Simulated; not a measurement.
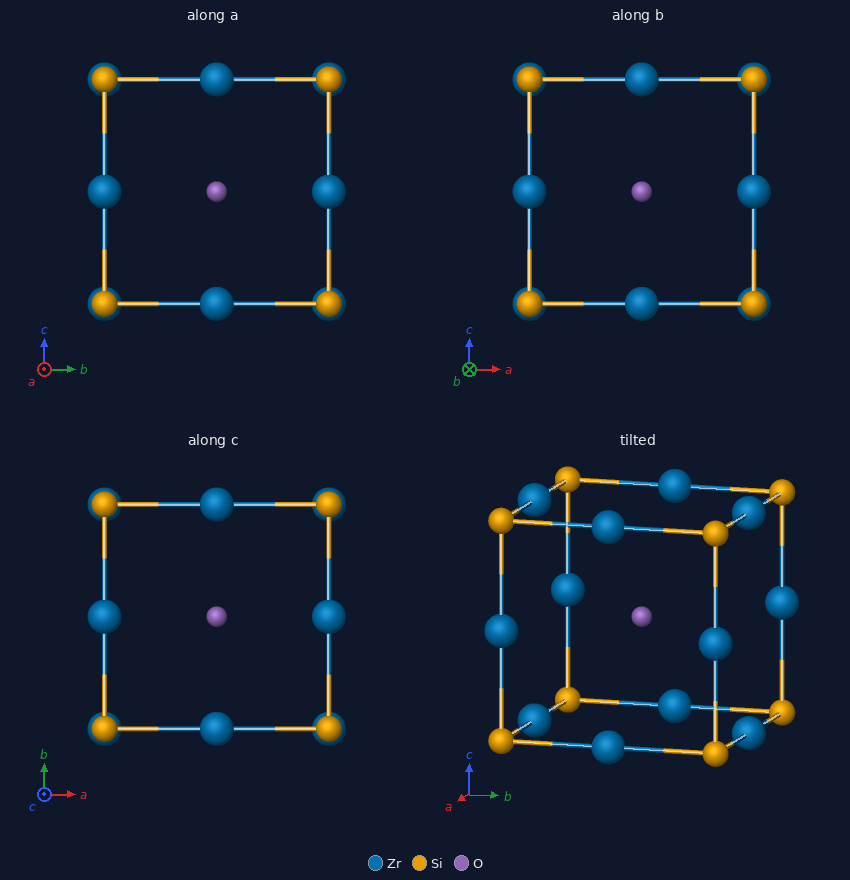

Drawn in the ball-and-stick manner and seen along the a axis, along the b axis, along the c axis and slightly off an axis. The edges of the conventional unit cell are marked.

Lattice parameters: a = 4.9241 Å, b = 4.9241 Å, c = 4.9241 Å, α = 90.000°, β = 90.000°, γ = 90.000°.

Give the atomic positions as a CIF in P1 with every atom of the cell.

```cif
data_structure
_symmetry_space_group_name_H-M 'P 1'
_symmetry_Int_Tables_number 1
_cell_length_a 4.9241
_cell_length_b 4.9241
_cell_length_c 4.9241
_cell_angle_alpha 90.000
_cell_angle_beta 90.000
_cell_angle_gamma 90.000
_cell_volume 119.39
loop_
_atom_site_label
_atom_site_type_symbol
_atom_site_fract_x
_atom_site_fract_y
_atom_site_fract_z
_atom_site_occupancy
Zr1 Zr 0.5000 0.0000 0.0000 1
Zr2 Zr 0.0000 0.5000 0.0000 1
Zr3 Zr 0.0000 0.0000 0.5000 1
Si1 Si 0.0000 0.0000 0.0000 1
O1 O 0.5000 0.5000 0.5000 1
```

Provenance: a structure type filled with these elements by a generator (whether the compound takes this form wasn't checked). Earlier steps of the study may have refined or changed the cell and positions. A calculation with the program used it as input.

Run time: the PBE single point behind this (10 atoms in its input) needed 9.9 s of wall time on one thread of Arm Neoverse V1, with a peak memory of 0.5 GiB. Launch command: `dft run input.yaml --threads 1 --pin off --max-ram 2560MiB --backend cpu --events-out ev --progress --plain --runs-dir out`. The host was shared, and the program was a development build.
